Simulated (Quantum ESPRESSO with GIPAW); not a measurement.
# ²⁹Si powder pattern of SiO₂ at rest

SiO₂ (space group I4₁22, No. 98). Shieldings were computed by the GIPAW method with PBEsol in Quantum ESPRESSO, after the atoms had been relaxed in the given cell. The plot shows what the Si site would give in a powder that doesn't spin, from the shielding tensor alone; couplings to other nuclei are left out, and 0.41 ppm of broadening is added. No reference line is used, so all values count from the isotropic shift.

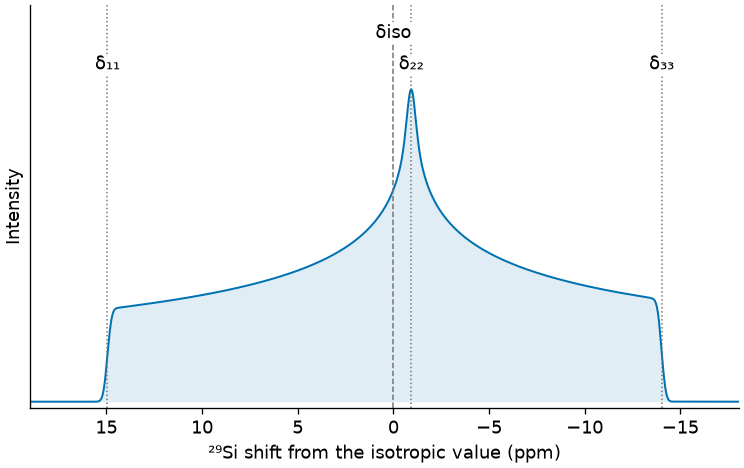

Each Si atom has four O at 1.62 to 1.64 Å, all of them bridging. The pattern's two ends give δ₁₁ = 14.9 ppm and δ₃₃ = −14.0 ppm, its peak δ₂₂ = −0.9 ppm. The span is 28.9 ppm and the skew −0.10. Fast spinning at the magic angle would gather all this into one line at zero, the mean of the three. This is not the usual form of SiO₂, which has the space group P3₁21.

Wall times in the study that this comes from, which may hold more runs than are used here (PBEsol, SiO2, 12 atoms, k-mesh 5×5×5, cutoff 55 Ry), all on 4 MPI ranks of Arm Neoverse V1, shared host:

| program | run | wall time |
| --- | --- | --- |
| Quantum ESPRESSO's pw.x | SCF | 3.5 min |
| Quantum ESPRESSO's gipaw.x | NMR shieldings | 18 min |

Each time is that of one step. Some steps read the files of earlier runs, which need not all be listed here.

[This study's Quantum ESPRESSO runs used a patched development version (8.0dev).]
